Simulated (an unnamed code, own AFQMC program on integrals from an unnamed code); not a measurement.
# GaBN (doublet): quantum Monte Carlo beside coupled cluster at angle B1–N2–Ga3 = 161.6°, cc-pVDZ, part 2 of 2

unnamed code, Gaussian basis, and an in-house AFQMC program on its integrals; all values are calculated; cc-pVDZ, frozen cores.

### 9 CCSDT(Q) on UHF

in.yaml reads:

```yaml
crystal:
  periodic: [false, false, false]
  atoms:
    - {symbol: B, position_ang: [0.034449, 0.000000, -1.448326]}
    - {symbol: N, position_ang: [-0.167321, 0.000000, -0.202560]}
    - {symbol: Ga, position_ang: [0.132872, 0.000000, 1.650887]}
basis:
  gaussian: {orbitals: cc-pVDZ}
magnetization: {spin_polarized: true, initial_magnetization: 1}
correlation: {method: ccsdt_q, electrons: outside_noble_gas}
```

Command:

```console
$ dft run in.yaml --threads 1 --pin off --events-out ev --progress --plain --max-ram 1382MiB
```

What it wrote, shortened:

```text
Functional definition: HF
  name "HF"
  cite "Fock, Z. Phys. 61, 126 (1930) doi:10.1007/BF01340294"
  parent pbe
[...]
1051 factors; integrals over basis functions are off by at most 2.4e-7 eV
[...]
mean field -54486.13038557 eV, -2002.3283596442 hartree, gradient 3.1e-6 eV, S^2 0.826942; 13 other end points of the search recorded, 0 dependent functions left out
determinant -54486.13038557 eV, -2002.3283596442 hartree, with singles and doubles -54493.56318395 eV, -2002.6015099465 hartree
determinant -54484.06705572 eV, -2002.2525336705 hartree, with singles and doubles -54491.04512873 eV, -2002.5089731238 hartree
determinant -54484.05940288 eV, -2002.2522524340 hartree, with singles and doubles -54491.05946862 eV, -2002.5095001050 hartree
determinant -54483.56728534 eV, -2002.2341674479 hartree, with singles and doubles -54490.37343813 eV, -2002.4842889495 hartree
determinant -54483.56404858 eV, -2002.2340484993 hartree, with singles and doubles -54490.36093177 eV, -2002.4838293492 hartree
determinant -54482.95312671 eV, -2002.2115975347 hartree, with singles and doubles -54490.43652395 eV, -2002.4866073107 hartree
16 core orbitals not correlated: weight in the atoms' cores, before any rotation towards them, 0.953 or more for the frozen orbitals, at most 0.044 for the correlated occupied ones
reference -54486.13038557 eV, -2002.3283596442 hartree; 6, 5 occupied and 33, 34 virtual orbitals, 1051 factors
second order -6.92885727 eV of doubles, -0.00000000 eV of singles
cycle   1  -6.97588335 eV  change   -4.7e-2 eV  update   1.1e-1
[...]
cycle  23  -7.80404841 eV  change   -2.2e-8 eV  update   8.4e-7
perturbative correction -0.03680208 eV, -0.0013524514 hartree
Total energy: -54493.97123607 eV, -2002.6165055850 hartree
```

Run time: 26 s. Hardware: 1 thread of Intel Xeon 6975P-C (Granite Rapids), shared host; peak memory 0.43 GiB.

From the report: ⟨S²⟩ of the determinant 0.827 (pure doublet: 0.75); correlation -7.8409 eV; T1 0.034; largest double amplitude 0.09.

### 10 Phaseless AFQMC, CISD trial on UHF

It reads the integrals that the CCSD(T) run on this determinant wrote.

Command:

```console
$ afqmc ham --method phaseless --trial cisd --walkers 60 --populations 1 --least-time 40 --time-step 0.005 --steps-per-block 50 --equilibration-blocks 28 --max-blocks 300 --target-error 0.0004 --factor-cut 1e-05 --start spin_pure --seed 8764 --release-times 0.24,0.51,0.99,1.62,2.4 --release-step 0.03 --release-every 4 --taylor-order 6
```

What it wrote:

```text
orbitals 39  electrons 6 5  factors 301 of 593
reference energy -2002.32835317 Eh
CCSD correlation -0.27326523 Eh in 16 cycles, weight of the determinant in the CISD state 0.8458
energy of the start -2002.597837 Eh
 block  time / (1/Eh)  mean weight  energy / Eh
     1     0.250  0.9985  -2002.597000
     2     0.500  0.9980  -2002.604547
     3     0.750  0.9998  -2002.611849
     4     1.000  0.9993  -2002.614463
     5     1.250  0.9999  -2002.611103
     6     1.500  0.9982  -2002.605930
     7     1.750  1.0022  -2002.606439
     8     2.000  0.9998  -2002.603069
     9     2.250  1.0026  -2002.616729
    10     2.500  0.9996  -2002.625374
    17     4.250  1.0002  -2002.614072
    25     6.250  0.9980  -2002.606179
    33     8.250  0.9999  -2002.606148
    41    10.250  0.9989  -2002.618368
    49    12.250  0.9989  -2002.609379
    57    14.250  0.9999  -2002.609556
    65    16.250  0.9992  -2002.614843
    73    18.250  0.9975  -2002.611597
    81    20.250  1.0017  -2002.616650
    89    22.250  0.9996  -2002.620006
    97    24.250  1.0013  -2002.636395
   105    26.250  0.9985  -2002.606790
   113    28.250  1.0018  -2002.602542
   121    30.250  0.9982  -2002.612323
   129    32.250  1.0002  -2002.623262
   137    34.250  1.0005  -2002.617121
   145    36.250  0.9992  -2002.618040
   153    38.250  1.0017  -2002.609203
   161    40.250  1.0002  -2002.616097
   169    42.250  0.9998  -2002.602871
   177    44.250  0.9980  -2002.610451
   185    46.250  1.0003  -2002.608309
   193    48.250  1.0007  -2002.606543
   201    50.250  0.9977  -2002.616805
   209    52.250  0.9998  -2002.614932
   217    54.250  0.9991  -2002.623496
   225    56.250  0.9995  -2002.610879
   233    58.250  0.9980  -2002.603292
   241    60.250  1.0022  -2002.624558
   249    62.250  1.0015  -2002.608382
   257    64.250  1.0011  -2002.619012
   265    66.250  1.0014  -2002.613354
   273    68.250  0.9996  -2002.618841
   281    70.250  1.0004  -2002.615884
   289    72.250  1.0012  -2002.602829
   297    74.250  1.0017  -2002.632242
   305    76.250  0.9997  -2002.605403
   313    78.250  0.9986  -2002.607272
   321    80.250  1.0003  -2002.606467
blocks merged  error / Eh  count
     1  0.000499  300
     2  0.000594  150
     4  0.000693  75
     8  0.000772  37
    16  0.000822  18
    32  0.000913  9
released: time / (1/Eh)  energy / Eh  error  mean overlap
  0.24  -2002.614609  0.001117  0.9954
  0.51  -2002.615391  0.000760  0.9915
  0.99  -2002.616636  0.000997  1.0080
  1.62  -2002.617033  0.001065  0.9905
  2.40  -2002.616152  0.001227  1.0213
energy -2002.614414 +/- 0.000822 Eh
```

Hardware: 1 thread of Intel Xeon 6975P-C (Granite Rapids), shared host.

Energy -54493.9143 ± 0.0224 eV. Caveats: constraint bias not in the error; error above the target.

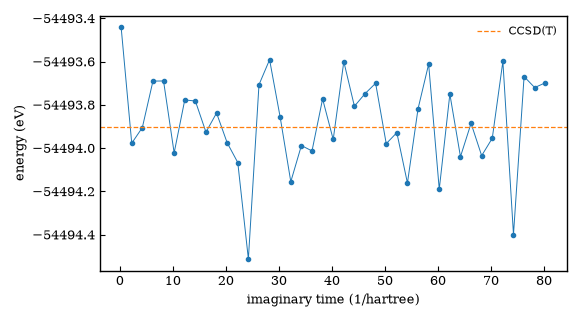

Block energies along the walk.

### 11 Phaseless AFQMC, single-determinant trial on UHF

It reads the integrals that the CCSD(T) run on this determinant wrote.

Command:

```console
$ afqmc ham --method phaseless --trial hf --walkers 120 --populations 1 --least-time 40 --time-step 0.005 --steps-per-block 20 --equilibration-blocks 112 --max-blocks 600 --target-error 0.0012000000000000001 --factor-cut 1e-05 --start spin_pure --seed 6938 --taylor-order 6
```

What it wrote:

```text
orbitals 39  electrons 6 5  factors 301 of 593
reference energy -2002.32835317 Eh
CCSD correlation -0.27326523 Eh in 16 cycles, weight of the determinant in the CISD state 0.8458
energy of the start -2002.330432 Eh
 block  time / (1/Eh)  mean weight  energy / Eh
     1     0.100  1.0011  -2002.396078
     2     0.200  1.0026  -2002.429412
     3     0.300  1.0001  -2002.456521
     4     0.400  1.0015  -2002.489002
     5     0.500  1.0007  -2002.521692
     6     0.600  1.0038  -2002.534651
     7     0.700  1.0011  -2002.554242
     8     0.800  1.0022  -2002.544654
     9     0.900  1.0005  -2002.563223
    10     1.000  1.0017  -2002.562298
    18     1.800  1.0016  -2002.566317
    35     3.500  0.9981  -2002.618588
    52     5.200  0.9995  -2002.617868
    69     6.900  1.0019  -2002.613142
    86     8.600  1.0008  -2002.609304
   103    10.300  1.0008  -2002.638956
   120    12.000  1.0016  -2002.595873
   137    13.700  1.0021  -2002.624140
   154    15.400  0.9987  -2002.598782
   171    17.100  0.9989  -2002.621952
   188    18.800  1.0007  -2002.568838
   205    20.500  1.0002  -2002.602156
   222    22.200  0.9991  -2002.596313
   239    23.900  0.9999  -2002.630935
   256    25.600  1.0002  -2002.618300
   273    27.300  1.0014  -2002.600174
   290    29.000  1.0004  -2002.642533
   307    30.700  0.9994  -2002.610725
   324    32.400  0.9992  -2002.646259
   341    34.100  0.9997  -2002.633292
   358    35.800  1.0026  -2002.630353
   375    37.500  0.9911  -2002.593629
   392    39.200  1.0000  -2002.681994
   409    40.900  0.9984  -2002.611433
   426    42.600  1.0004  -2002.655609
   443    44.300  0.9983  -2002.613708
   460    46.000  1.0000  -2002.624577
   477    47.700  0.9966  -2002.645542
   494    49.400  0.9973  -2002.609141
   511    51.100  0.9974  -2002.600805
   528    52.800  1.0025  -2002.655574
   545    54.500  0.9998  -2002.643180
   562    56.200  1.0002  -2002.592817
   579    57.900  1.0005  -2002.605079
   596    59.600  0.9998  -2002.591334
   613    61.300  1.0009  -2002.642302
   630    63.000  0.9999  -2002.630095
   647    64.700  0.9991  -2002.600665
   664    66.400  0.9973  -2002.618889
   681    68.100  0.9980  -2002.614676
   698    69.800  1.0014  -2002.659237
blocks merged  error / Eh  count
     1  0.001180  600
     2  0.001552  300
     4  0.001934  150
     8  0.002349  75
    16  0.002760  37
    32  0.002786  18
    64  0.002922  9
energy -2002.623579 +/- 0.002786 Eh
```

Hardware: 1 thread of Intel Xeon 6975P-C (Granite Rapids), shared host.

Energy -54494.1637 ± 0.0758 eV. Caveats: constraint bias not in the error; error above the target.

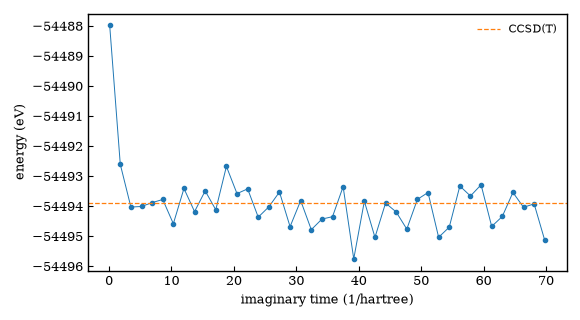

Block energies along the walk.

### 12 Free-projection AFQMC, CISD trial on UHF

It reads the integrals that the CCSD(T) run on this determinant wrote.

Command:

```console
$ afqmc ham --method free --trial cisd --walkers 60 --time-step 0.03 --max-blocks 80 --target-error 0.0004 --factor-cut 1e-05 --seed 9489 --times 0,0.21,0.42,0.81,1.2,1.8,2.4,3 --taylor-order 8
```

What it wrote:

```text
orbitals 39  electrons 6 5  factors 301 of 593
reference energy -2002.32835317 Eh
CCSD correlation -0.27326523 Eh in 16 cycles, weight of the determinant in the CISD state 0.8458
repeat  energy at the last time / Eh  error
    10  -2002.612783  0.001434
    20  -2002.613548  0.002249
    30  -2002.614793  0.001976
    40  -2002.616154  0.001682
    50  -2002.616180  0.001453
    60  -2002.616025  0.001217
    70  -2002.616205  0.001101
    80  -2002.616115  0.000998
time / (1/Eh)  energy / Eh  error  mean overlap
  0.00  -2002.601626  0.000355  1.1818
  0.21  -2002.608047  0.000397  1.1786
  0.42  -2002.610511  0.000429  1.1811
  0.81  -2002.612734  0.000491  1.1938
  1.20  -2002.613768  0.000620  1.2068
  1.80  -2002.613266  0.000574  1.2280
  2.40  -2002.614335  0.000792  1.2493
  3.00  -2002.616115  0.000998  1.2605
energy -2002.616115 +/- 0.000998 Eh
```

Energy -54493.9606 ± 0.0272 eV. The run doesn't count as converged. Caveats: remainder of the start not in the error; start not forgotten; error above the target.

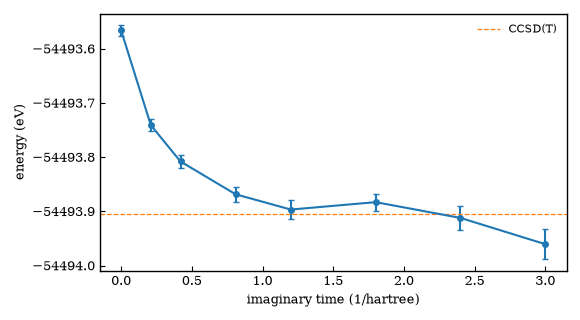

Energy against projection time, with error bars.

### 13 All levels side by side

On the UHF determinant, counted from CCSDT(Q) (a yardstick, not exact):

```
                                                             level  energy (eV)  from CCSDT(Q) (kcal/mol)  statistical error (kcal/mol)
                                                                HF  -54486.1302                   +180.82                                       
                                                               MP2  -54493.0591                    +21.04                                       
                                                              CCSD  -54493.5661                     +9.34                                       
                                                           CCSD(T)  -54493.9042                     +1.55                                       
                                                          CCSDT(Q)  -54493.9712                      0.00                                       
               Phaseless AFQMC, CISD trial, step 0.005, 60 walkers  -54493.9143                     +1.31                          0.52
Phaseless AFQMC, single-determinant trial, step 0.005, 120 walkers  -54494.1637                     -4.44                          1.75
```

The functionals' totals stand on their own zeros and serve differences with other points: PBE -54531.177 eV; r2SCAN -54540.249 eV; PBE0 -54532.214 eV; B3LYP -54543.364 eV; wB97M-V -54538.450 eV; B2PLYP -54528.545 eV.

### 14 What came out

What follows sums up all 2 parts.

```
                                                      quantity                  value
                                  CCSD(T) on UHF from CCSDT(Q)         +1.55 kcal/mol
              Phaseless AFQMC, CISD trial on UHF from CCSDT(Q)  +1.31 ± 0.52 kcal/mol
Phaseless AFQMC, single-determinant trial on UHF from CCSDT(Q)  -4.44 ± 1.75 kcal/mol
```

What this shows: On UHF the phaseless walk with the CISD trial lies +1.31 kcal/mol from CCSDT(Q), within three error bars. Error bars are statistical and leave out the constraint, the time step and what remains of the start.
